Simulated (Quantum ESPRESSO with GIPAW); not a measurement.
# Reading a static ³¹P powder pattern: Li₃P

Li₃P, hexagonal, space group P6₃/mmc (No. 194). The magnetic shielding tensors come from a GIPAW calculation (PBEsol, Quantum ESPRESSO), with the atoms as given. The plot shows what the P site would give in a powder that doesn't spin, from the shielding tensor alone; couplings to other nuclei are left out, and 3.4 ppm of broadening is added. No reference line is used, so all values count from the isotropic shift.

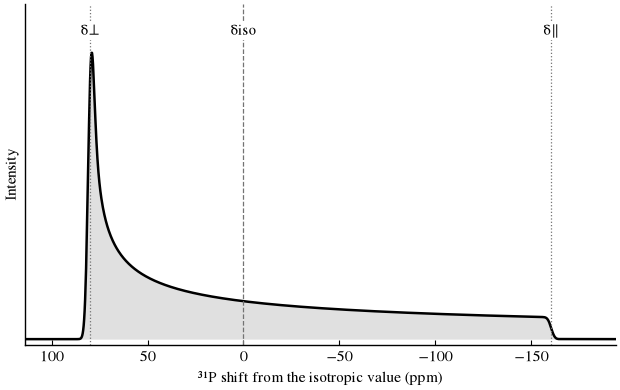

Each P atom has 11 Li at 2.46 to 2.77 Å. Two of the three principal shifts coincide, so the pattern has one high edge at δ⊥ = 80.2 ppm, where the field lies across the unique axis, and runs out at δ∥ = −160.3 ppm, where it lies along it. Far more crystallites have the axis across the field than along it, which is why the edge at δ⊥ is the high one. The span is 240.5 ppm and the skew 1.00. Fast spinning at the magic angle would gather all this into one line at zero, the mean of the three.

Measured cost of this study's runs, whether or not they are used above (PBEsol, Li3P, 8 atoms, k-mesh 12×12×6, cutoff 55 Ry), all on 4 MPI ranks of Intel Xeon 6975P-C (Granite Rapids), shared host:

| program | run | wall time |
| --- | --- | --- |
| Quantum ESPRESSO's pw.x | SCF | 51 s |
| Quantum ESPRESSO's gipaw.x | NMR shieldings | 11 min |

Each time is that of one step. Some steps read the files of earlier runs, which need not all be listed here.

[This study's Quantum ESPRESSO runs used a patched development version (8.0dev).]
